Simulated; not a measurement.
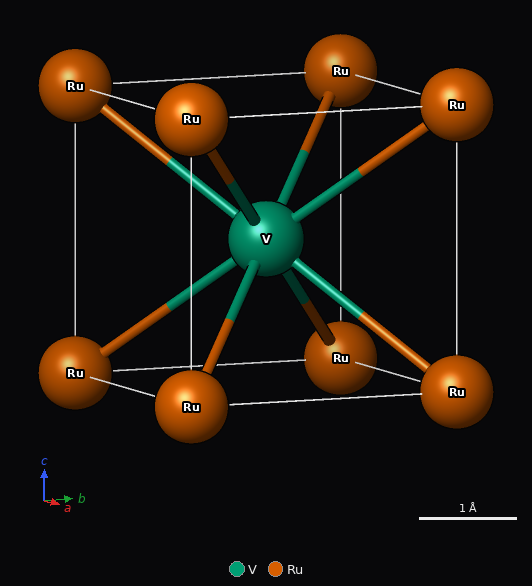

The structure as given in the input (ball-and-stick view of the cell of the calculation, seen slightly off an axis). Near neighbours in the crystal (not all of them lie inside the picture): V has 8 Ru at 2.60 Å; Ru has 8 V at 2.60 Å.

# Run report: VRu, geometry relaxation

System: VRu (Pm-3m, 2 atoms in the cell).
Method: DFT PBE, scalar-relativistic, plane waves, PAW, no spin polarisation.

The structure derives from an entry of the Crystallography Open Database.

Input file:
```yaml
crystal:
  lattice:
    - [3.0045077668, 0.0, 0.0]
    - [0.0, 3.0045077668, 0.0]
    - [0.0, 0.0, 3.0047808326]
  atoms:
    - { symbol: V, position: [0.5, 0.5, 0.5] }
    - { symbol: Ru, position: [0.0, 0.0, 0.0] }
basis:
  ecutwfc: 420
kpoints:
  mp_grid: { grid: [14, 14, 14] }
hamiltonian:
  xc: pbe
scf:
  occupations: { method: fermi_dirac, width: 0.15 }
output:
  forces: true
  stress: true
  eigenvalues: true
relax:
  adjacent_minimum: "off"
  f_tol: 0.001
  max_steps: 60
  cell: { stress_tol: 0.01 }
```

Run on 1 thread of an x86-64 CPU, shared host.

Command:
```bash
dft run input.yaml --threads 1 --pin off --max-ram 2560MiB --backend cpu --events-out ev --progress --plain --runs-dir out
```

Log:
```
Engine: dft, x86_64-unknown-linux-gnu
Pseudopotentials: kind: paw
Pseudopotential: V, paw, valence charge 13, recommended cutoff 420 eV (normal), V.paw
Pseudopotential: Ru, paw, valence charge 16, recommended cutoff 420 eV (normal), Ru.paw
Functional definition: PBE
  parameter kappa = 0.804
  parameter beta = 0.06672455060314922
  exchange = pbe_x(kappa = kappa, mu = beta*pi^2/3)
  correlation = pbe_c(beta = beta)
Crystal: 2 atoms, lattice volume = 27.124 Å³
Basis set: ecut = 420 eV, 515 PW (Γ), exchange–correlation on 48×48×48 points (8 copies of the dense FFT grid, shifted against one another)
Bands: 19, of which v1, the nominal top of the filled ones, is band 15 counted from 1 (14 counted from 0)
Symmetry: 16 space group operations
Space group: P4/mmm (ITA 123), of the structure as read, at distance tolerance 3.0e-5 Å
k-points: 288 of 2744
Non-local potential: V, projectors of the file, l = 0: 3, l = 1: 2, l = 2: 3, l = 3: 1
Non-local potential: Ru, projectors of the file, l = 0: 3, l = 1: 2, l = 2: 2, l = 3: 1
PAW form: soft (Blöchl's): semilocal exchange-correlation on the pseudo side does not see the compensation charge
PAW one-centre angular grid: V, 590 points (default); XC on 64 Gauss nodes
PAW one-centre angular grid: Ru, 590 points (default); XC on 64 Gauss nodes
Initial density: superposition of atomic densities (neutral atoms: chi_scale 0, normalization atom), corrected by the library's trained network
Initial wavefunctions: pseudopotential atomic-orbital guess
Functional: x = pbe(κ = 0.804, μ = 0.2195149727645171), c = pbe(β = 0.06672455060314922)
SCF iter   1: F=—  HF=-8791.664420 eV  |F-HF|=—  |Δ(HF+E_count)|=         —  Δρ=4.17e-3  dr2=8.09e-4  ethr=1.77e-3  ⟨swp⟩=4.9  Hψ=22631  notcnv=0
preconditioner: auto → none  [metal: Δε(μ)=0.013 eV  Ē_g=4.525 eV  σ=0.150 eV  W_gap=0.02  n_scr=6 (ndim 8)  ℏωp=25.7 eV  f_vac=0.000  D(μ)=2.94/eV (n_scr^D=32)  sad-step TF]
SCF iter   2: F=—  HF=-8791.664655 eV  |F-HF|=—  |Δ(HF+E_count)|=   2.35e-4  Δρ=2.27e-3  dr2=2.54e-4  ethr=2.79e-6  ⟨swp⟩=2.0  Hψ=10283  notcnv=0
SCF iter   3: F=—  HF=-8791.664754 eV  |F-HF|=—  |Δ(HF+E_count)|=   9.88e-5  Δρ=1.65e-4  dr2=2.56e-6  ethr=8.76e-7  ⟨swp⟩=2.0  Hψ=5792  notcnv=0
SCF iter   4: F=—  HF=-8791.664762 eV  |F-HF|=—  |Δ(HF+E_count)|=   7.28e-6  Δρ=6.78e-5  dr2=7.19e-7  ethr=8.84e-9  ⟨swp⟩=2.0  Hψ=9643  notcnv=0
SCF iter   5: F=—  HF=-8791.664762 eV  |F-HF|=—  |Δ(HF+E_count)|=   7.99e-8  Δρ=2.48e-5  dr2=1.23e-7  ethr=2.48e-9  ⟨swp⟩=2.3  Hψ=9139  notcnv=0
SCF iter   6: F=-8791.664762 eV  HF=-8791.664762 eV  |F-HF|=5.39e-8  |Δ(HF+E_count)|=   2.10e-8  Δρ=1.40e-5  dr2=6.16e-8  ethr=3.45e-10  ⟨swp⟩=3.9  Hψ=16796  notcnv=0
SCF 1 converged in 6 iterations: F = -8791.664762 eV  dr2 = 6.16e-8
  greatest PAW one-centre occupation: 1.000 electrons in one spin orbital (limit 2), on the V atom at site 0 (counted from 0), in its partial waves of l = 0
relax step   1: F+E_penalty+E_count = -8791.66476162 eV  Δ(F+E_penalty+E_count) = +0.000e0 eV  max|allowed force component| = 4.536e-30 eV/Å  Δτ_max = 0.0000 Å  P = +1.014 GPa  Ω = 27.124 Å³  (6 SCF iters, dr2 threshold 1.00e-7 eV, accepted)
Crystal: 2 atoms, lattice volume = 27.297 Å³
Initial density: handed on by an earlier stage of this run
Initial wavefunctions: those handed on with the density
iter 1 solved again at ethr=1.06e-5 eV; its pass at ethr=3.10e-3 eV (dr2=3.09e-3 eV) is discarded
SCF iter   1: F=—  HF=-8791.665147 eV  |F-HF|=—  |Δ(HF+E_count)|=         —  Δρ=2.63e-3  dr2=3.09e-3  ethr=1.06e-5  ⟨swp⟩=1.7  Hψ=22963  notcnv=0
preconditioner: auto → none  [metal: Δε(μ)=0.001 eV  Ē_g=4.496 eV  σ=0.150 eV  W_gap=0.00  n_scr=6 (ndim 8)  ℏωp=25.6 eV  f_vac=0.000  D(μ)=2.98/eV (n_scr^D=32)]
SCF iter   2: F=—  HF=-8791.664951 eV  |F-HF|=—  |Δ(HF+E_count)|=   1.96e-4  Δρ=1.18e-3  dr2=5.81e-4  ethr=1.06e-5  ⟨swp⟩=1.0  Hψ=5472  notcnv=0
SCF iter   3: F=—  HF=-8791.664910 eV  |F-HF|=—  |Δ(HF+E_count)|=   4.12e-5  Δρ=2.85e-4  dr2=3.73e-5  ethr=2.00e-6  ⟨swp⟩=1.2  Hψ=5531  notcnv=0
SCF iter   4: F=—  HF=-8791.664912 eV  |F-HF|=—  |Δ(HF+E_count)|=   2.52e-6  Δρ=4.17e-5  dr2=1.58e-7  ethr=1.28e-7  ⟨swp⟩=1.5  Hψ=6025  notcnv=0
iter 5 did not close the SCF: its close was put off for the readings that it lacked (scf_convergence_deferred on its scf_iter line)
SCF iter   5: F=-8791.664912 eV  HF=-8791.664912 eV  |F-HF|=1.10e-9  |Δ(HF+E_count)|=   3.98e-8  Δρ=4.16e-6  dr2=2.07e-9  ethr=5.46e-10  ⟨swp⟩=2.0  Hψ=9242  notcnv=0
SCF iter   6: F=-8791.664912 eV  HF=-8791.664912 eV  |F-HF|=2.69e-10  |Δ(HF+E_count)|=  1.49e-10  Δρ=1.00e-6  dr2=3.12e-10  ethr=7.13e-12  ⟨swp⟩=1.0  Hψ=16419  notcnv=0
SCF 2 converged in 6 iterations: F = -8791.664912 eV  dr2 = 3.12e-10
relax step   2: F+E_penalty+E_count = -8791.66491234 eV  Δ(F+E_penalty+E_count) = -1.507e-4 eV  max|allowed force component| = 3.747e-30 eV/Å  Δτ_max = 0.0000 Å  P = -0.546 GPa  Ω = 27.297 Å³  energy of the carried Pulay correction = -9.696e-5 eV  (6 SCF iters, dr2 threshold 2.00e-7 eV, accepted)
Crystal: 2 atoms, lattice volume = 27.236 Å³
iter 1 solved again at ethr=1.30e-6 eV; its pass at ethr=3.10e-3 eV (dr2=3.76e-4 eV) is discarded
SCF iter   1: F=—  HF=-8791.665069 eV  |F-HF|=—  |Δ(HF+E_count)|=         —  Δρ=9.12e-4  dr2=3.72e-4  ethr=1.30e-6  ⟨swp⟩=1.8  Hψ=22809  notcnv=0
preconditioner: auto → none  [metal: Δε(μ)=0.013 eV  Ē_g=4.499 eV  σ=0.150 eV  W_gap=0.02  n_scr=6 (ndim 8)  ℏωp=25.7 eV  f_vac=0.000  D(μ)=2.96/eV (n_scr^D=32)]
SCF iter   2: F=—  HF=-8791.665048 eV  |F-HF|=—  |Δ(HF+E_count)|=   2.08e-5  Δρ=4.10e-4  dr2=7.01e-5  ethr=1.28e-6  ⟨swp⟩=1.0  Hψ=5472  notcnv=0
SCF iter   3: F=—  HF=-8791.665051 eV  |F-HF|=—  |Δ(HF+E_count)|=   2.66e-6  Δρ=9.84e-5  dr2=4.43e-6  ethr=2.42e-7  ⟨swp⟩=1.2  Hψ=5532  notcnv=0
iter 4 did not close the SCF: its close was put off for the readings that it lacked (scf_convergence_deferred on its scf_iter line)
SCF iter   4: F=-8791.665051 eV  HF=-8791.665051 eV  |F-HF|=8.00e-11  |Δ(HF+E_count)|=   3.97e-7  Δρ=1.44e-5  dr2=1.88e-8  ethr=1.53e-8  ⟨swp⟩=1.4  Hψ=5841  notcnv=0
iter 5 did not close the SCF: its close was put off for the readings that it lacked (scf_convergence_deferred on its scf_iter line)
SCF iter   5: F=-8791.665051 eV  HF=-8791.665051 eV  |F-HF|=1.36e-10  |Δ(HF+E_count)|=   4.50e-9  Δρ=1.50e-6  dr2=2.54e-10  ethr=6.47e-11  ⟨swp⟩=2.0  Hψ=9418  notcnv=0
SCF iter   6: F=-8791.665051 eV  HF=-8791.665051 eV  |F-HF|=4.18e-11  |Δ(HF+E_count)|=  2.55e-11  Δρ=3.87e-7  dr2=4.75e-11  ethr=1.00e-12  ⟨swp⟩=1.0  Hψ=16412  notcnv=0
SCF 3 converged in 6 iterations: F = -8791.665051 eV  dr2 = 4.75e-11
relax step   3: F+E_penalty+E_count = -8791.66505060 eV  Δ(F+E_penalty+E_count) = -1.383e-4 eV  max|allowed force component| = 5.364e-29 eV/Å  Δτ_max = 0.0000 Å  P = -0.004 GPa  Ω = 27.236 Å³  energy of the carried Pulay correction = -6.296e-5 eV  (6 SCF iters, dr2 threshold 2.00e-7 eV, accepted)
Initial wavefunctions: pseudopotential atomic-orbital guess (no wavefunctions were taken with the density)
iter 1 solved again at ethr=4.47e-9 eV; its pass at ethr=3.10e-3 eV (dr2=1.30e-6 eV) is discarded
SCF iter   1: F=—  HF=-8791.665103 eV  |F-HF|=—  |Δ(HF+E_count)|=         —  Δρ=1.33e-4  dr2=1.06e-7  ethr=4.47e-9  ⟨swp⟩=3.0  Hψ=38798  notcnv=0
preconditioner: auto → none  [metal: Δε(μ)=0.014 eV  Ē_g=4.501 eV  σ=0.150 eV  W_gap=0.02  n_scr=6 (ndim 8)  ℏωp=25.7 eV  f_vac=0.000  D(μ)=2.96/eV (n_scr^D=32)]
SCF iter   2: F=—  HF=-8791.665119 eV  |F-HF|=—  |Δ(HF+E_count)|=   1.60e-5  Δρ=6.65e-5  dr2=2.62e-8  ethr=3.64e-10  ⟨swp⟩=1.3  Hψ=5553  notcnv=0
SCF iter   3: F=—  HF=-8791.665122 eV  |F-HF|=—  |Δ(HF+E_count)|=   2.21e-6  Δρ=2.74e-6  dr2=1.48e-9  ethr=9.03e-11  ⟨swp⟩=1.1  Hψ=5542  notcnv=0
SCF iter   4: F=—  HF=-8791.665122 eV  |F-HF|=—  |Δ(HF+E_count)|=  5.66e-10  Δρ=3.40e-7  dr2=1.12e-11  ethr=5.09e-12  ⟨swp⟩=2.3  Hψ=9963  notcnv=0
iter 5 did not close the SCF: its close was put off for the readings that it lacked (scf_convergence_deferred on its scf_iter line)
SCF iter   5: F=-8791.665122 eV  HF=-8791.665122 eV  |F-HF|=0.00e0  |Δ(HF+E_count)|=  2.36e-11  Δρ=5.63e-8  dr2=4.43e-13  ethr=3.86e-14 (applied; sched 1.00e-12)  ⟨swp⟩=1.2  Hψ=5958  notcnv=0
iter 6 did not close the SCF: its close was put off for the readings that it lacked (scf_convergence_deferred on its scf_iter line)
SCF iter   6: F=-8791.665122 eV  HF=-8791.665122 eV  |F-HF|=1.82e-12  |Δ(HF+E_count)|=    0.00e0  Δρ=4.54e-9  dr2=3.93e-15  ethr=2.76e-15 (applied; sched 1.00e-12)  ⟨swp⟩=2.0  Hψ=8506  notcnv=0
iter 7 did not close the SCF: its close was put off for the readings that it lacked (scf_convergence_deferred on its scf_iter line)
SCF iter   7: F=-8791.665122 eV  HF=-8791.665122 eV  |F-HF|=0.00e0  |Δ(HF+E_count)|=    0.00e0  Δρ=1.61e-9  dr2=5.27e-16  ethr=2.76e-15 (applied; sched 1.00e-12)  ⟨swp⟩=1.0  Hψ=5472  notcnv=0
iter 8 did not close the SCF: its close was put off for the readings that it lacked (scf_convergence_deferred on its scf_iter line)
SCF iter   8: F=-8791.665122 eV  HF=-8791.665122 eV  |F-HF|=0.00e0  |Δ(HF+E_count)|=    0.00e0  Δρ=4.84e-10  dr2=6.00e-17  ethr=2.76e-15 (applied; sched 1.00e-12)  ⟨swp⟩=1.0  Hψ=5472  notcnv=0
SCF iter   9: F=-8791.665122 eV  HF=-8791.665122 eV  |F-HF|=1.82e-12  |Δ(HF+E_count)|=    0.00e0  Δρ=8.46e-11  dr2=1.72e-18  ethr=1.00e-12  ⟨swp⟩=1.7  Hψ=12361  notcnv=0
SCF 4 converged in 9 iterations: F = -8791.665122 eV  dr2 = 1.72e-18
relax step   4: F+E_penalty+E_count = -8791.66512152 eV  Δ(F+E_penalty+E_count) = -7.092e-5 eV  max|allowed force component| = 6.942e-29 eV/Å  Δτ_max = 0.0000 Å  P = -0.006 GPa  Ω = 27.236 Å³  stress off target by 6.46e-3 GPa  SCF on the basis re-selected at this cell (its energy is not comparable with the rows above)  (9 SCF iters)
```

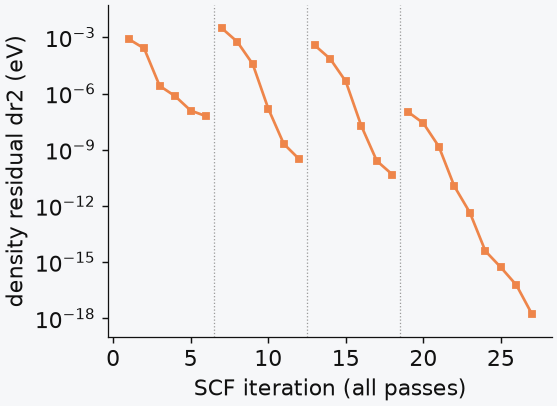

Convergence of the self-consistent field: density residual dr2 against the SCF iteration. The dotted lines part the SCF passes of the relaxation: geometry steps, rejected trials and re-solves on a re-selected basis. The passes take 6, 6, 6 and 9 iterations.

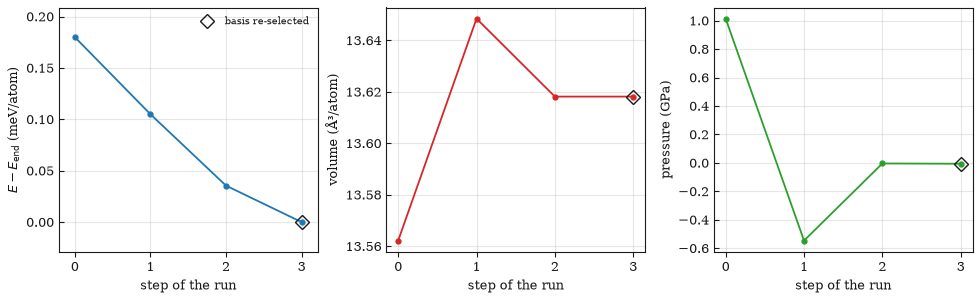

Progress of the relaxation, step by step (the first geometry is step 0 here and step 1 in the log). Over 2 geometry steps the energy falls by 0.1 meV per atom. All forces vanish by symmetry, so only the cell relaxes. Pressure: 1.01 GPa at the start and −0.01 GPa at the end. The atoms keep their places relative to the cell (all moves are under 0.005 Å). A last SCF at the same geometry on a re-selected plane-wave basis shifts the energy by next to nothing (0.0 meV per atom).

```
basis re-selected at this cell: Δ(F+E_penalty+E_count) = -7.092e-5 eV, ΔP = -0.002 GPa vs the last step (what re-selecting the basis moved, of the pressure what is left beyond the Pulay correction that the steps carried, after the strain that the cell walked since its last selection, with what the two solves' SCF thresholds leave and, on support functions, any second-order correction that the steps lacked; it is no measure of the basis error at this ecutwfc). This SCF's stress stands 6.46e-3 GPa from its target on what of the cell is left free (relax.cell.stress_tol is 1.00e-2 GPa) and its largest allowed force component is 6.94e-29 eV/Å (relax.f_tol is 1.00e-3 eV/Å): within both
SCF converged after 9 iterations
Free energy (F): -8791.665122 eV
Harris-Foulkes:  -8791.665122 eV  (|F-HF|=1.82e-12)
Internal energy: -8791.445391 eV  (E = F + TS)
E sigma→0 (E₀):  -8791.555256 eV
Entropy (-TS):   -0.219730 eV (-109.865 meV/atom)
Fermi energy:    20.503813 eV
--- Per-component energies (eV) ---
  E_band       = -213.071111
  E_kinetic    = 850.088220
  E_local      = -2183.570011  (includes V_loc(G=0)·N_el)
  E_nonlocal   = 296.306551
  E_hartree    = 823.514806
  E_xc         = -321.274257
  E_vxc        = -404.950409  (∫ρ·V_xc dr)
  E_paw        = -4572.620583  (= ΣΔE_a)
  E_vpaw       = -417.975159  (= ΣTr[D̂ρ^β])
  E_aug_tail   = 0.000085  (compensation charges beyond the density's cutoff)
  E_ewald      = -3683.890202
  E_smearing   = -0.219730  (= −TS)
  E_closure    = 0.000000  (closes the sum)
  Σ components = -8791.665122   (vs F -8791.665122, Δ=0.00e0)
--- Forces (eV/Å), atoms counted from 1 ---
  atom   1  V      0.00000000     0.00000000     0.00000000
  atom   2  Ru    -0.00000000    -0.00000000     0.00000000
  max |Σ_I F_I| component: 1.14e-28 eV/Å
--- Stress (GPa, compression-positive) ---
       -0.005621       0.000000       0.000000
        0.000000      -0.005621       0.000000
        0.000000       0.000000      -0.006456
  P = ⅓ Tr σ = -0.0059 GPa (-0.059 kbar)
--- Band table (eV; the first three rows and the last of 288) ---
  k-point 0: bands = ["-52.6564", "-44.2867", "-22.5906", "-22.5905", "-22.5905", "-18.0216", "-18.0216", "-18.0216", "12.6060", "14.9650", "14.9650", "18.4856", "18.4856", "18.4857", "21.1968", "21.1969", "22.7362", "22.7362", "22.7362"]
  k-point 1: bands = ["-52.6556", "-44.2862", "-22.5986", "-22.5888", "-22.5888", "-18.0311", "-18.0225", "-18.0225", "12.7146", "15.0176", "15.0444", "18.4711", "18.4711", "18.5241", "21.1048", "21.2308", "22.5591", "22.5591", "22.6799"]
  k-point 2: bands = ["-52.6534", "-44.2849", "-22.6211", "-22.5841", "-22.5841", "-18.0576", "-18.0250", "-18.0250", "13.0309", "15.1730", "15.2719", "18.4332", "18.4332", "18.6375", "20.8395", "21.3277", "22.1138", "22.1138", "22.5168"]
  k-point 287: bands = ["-52.6124", "-44.2464", "-22.7200", "-22.7200", "-22.7200", "-18.1821", "-18.1821", "-18.1821", "16.3779", "16.3779", "16.3779", "18.4165", "18.4165", "18.4165", "20.8482", "20.8483", "22.1222", "22.1222", "29.9250"]
--- Relaxed structure (3 steps of the walk, 3 accepted, 1 SCFs on fresh bases) ---
  F+E_penalty+E_count = -8791.66512152 eV   max|allowed force component| = 6.942e-29 eV/Å   (the final SCF, on the basis selected at the relaxed cell)
  cell:  # Å, volume = 27.2363 Å³
    - [3.008717161897133, -7.222018506138813e-35, 0.0]
    - [-7.222018506138813e-35, 3.008717161897133, 0.0]
    - [0.0, 0.0, 3.0087435033881755]
  atoms:
    - { symbol: V, position: [0.49999999999999994, 0.49999999999999994, 0.49999999999999994] }
    - { symbol: Ru, position: [-1.3693525020439316e-38, -1.001583544352133e-36, 0.0] }
```

Trajectory as extended XYZ (Å, eV, eV/Å), 4 frames, from step=1 to step=4:
```
2
Lattice="3.0045 0.0000 0.0000 0.0000 3.0045 0.0000 0.0000 0.0000 3.0048" Properties=species:S:1:pos:R:3:forces:R:3 step=1 energy=-8791.66476 pressure_GPa=1.01
V     1.5023    1.5023    1.5024    0.0000   0.0000   0.0000
Ru    0.0000    0.0000    0.0000    0.0000   0.0000   0.0000
2
Lattice="3.0109 0.0000 0.0000 0.0000 3.0109 0.0000 0.0000 0.0000 3.0110" Properties=species:S:1:pos:R:3:forces:R:3 step=2 energy=-8791.66491 pressure_GPa=-0.55
V     1.5055    1.5055    1.5055    0.0000   0.0000   0.0000
Ru    0.0000    0.0000    0.0000    0.0000   0.0000   0.0000
2
Lattice="3.0087 0.0000 0.0000 0.0000 3.0087 0.0000 0.0000 0.0000 3.0087" Properties=species:S:1:pos:R:3:forces:R:3 step=3 energy=-8791.66505 pressure_GPa=-0.00
V     1.5044    1.5044    1.5044    0.0000   0.0000   0.0000
Ru    0.0000    0.0000    0.0000    0.0000   0.0000   0.0000
2
Lattice="3.0087 0.0000 0.0000 0.0000 3.0087 0.0000 0.0000 0.0000 3.0087" Properties=species:S:1:pos:R:3:forces:R:3 step=4 energy=-8791.66512 pressure_GPa=-0.01
V     1.5044    1.5044    1.5044    0.0000   0.0000   0.0000
Ru    0.0000    0.0000    0.0000    0.0000   0.0000   0.0000
```

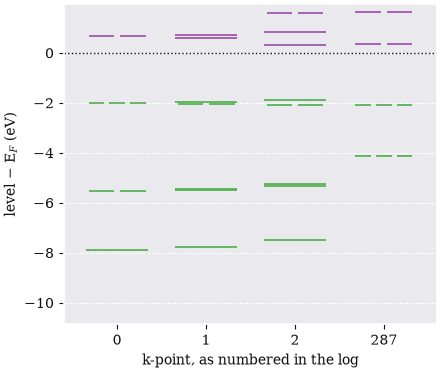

Kohn–Sham levels near the Fermi level (dotted) at the few k-points that the log prints; levels within 0.02 eV of each other stand side by side. The system is metallic on the full mesh.

Summary:

- outcome: converged
- space group (tolerance 0.01 Å): Pm-3m (221)
- electrons treated: 29
- free energy: −8791.6651 eV
- Fermi energy: 20.504 eV
- gap on the k-point mesh: none (metallic)
- pressure: −0.01 GPa
- final volume: 27.24 Å³
- largest force (length of the vector) at the end: under 0.001 eV/Å
- final cell: a = 3.009 Å, b = 3.009 Å, c = 3.009 Å, α = 90.00°, β = 90.00°, γ = 90.00°
- wall time: 41 s
- peak memory: 0.5 GiB

Results for this metal are sensitive to the k-point mesh. The run has no spin polarisation, so a magnetic state may lie lower.
